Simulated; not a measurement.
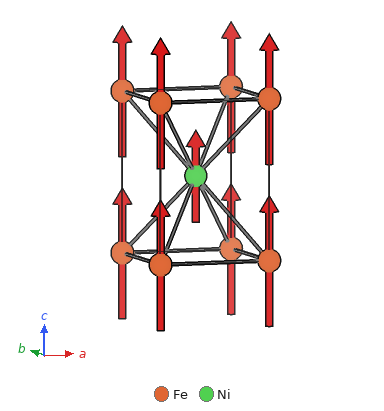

Drawn in the ball-and-stick manner and seen slightly off an axis. Lines trace the edges of the simulation cell. Arrows are the site magnetic moments above 0.25 μB; longer means larger, in their computed directions (spin part only); red points roughly along the largest moment (counted as +), blue roughly against it and purple across it.

This is the state reached for FeNi. Electronic-structure method: unnamed code, DFT PBE, spin-orbit coupling, plane waves, PAW. Parameters: plane-wave cutoff 420 eV, k-mesh 14×14×10, Gaussian smearing of 0.05 eV, spinor wavefunctions.

**Classify the order and state the moments.**

Ferromagnetic (within this cell). Site moments: 1 Fe +2.5 μB and 1 Ni +0.7 μB. The net spin moment of the whole cell is 3.3 μB.

The structure was taken from a structure as deposited in the Crystallography Open Database. Earlier steps of the study may have refined or changed the cell and positions. A calculation with the program used it as input.

Run time: the PBE single point with spin-orbit coupling behind this (2 atoms in its input) needed 8.7 s on 8 threads of Arm Neoverse V2, with a peak memory of 0.87 GiB. The host was shared with other jobs. The program was a development build.
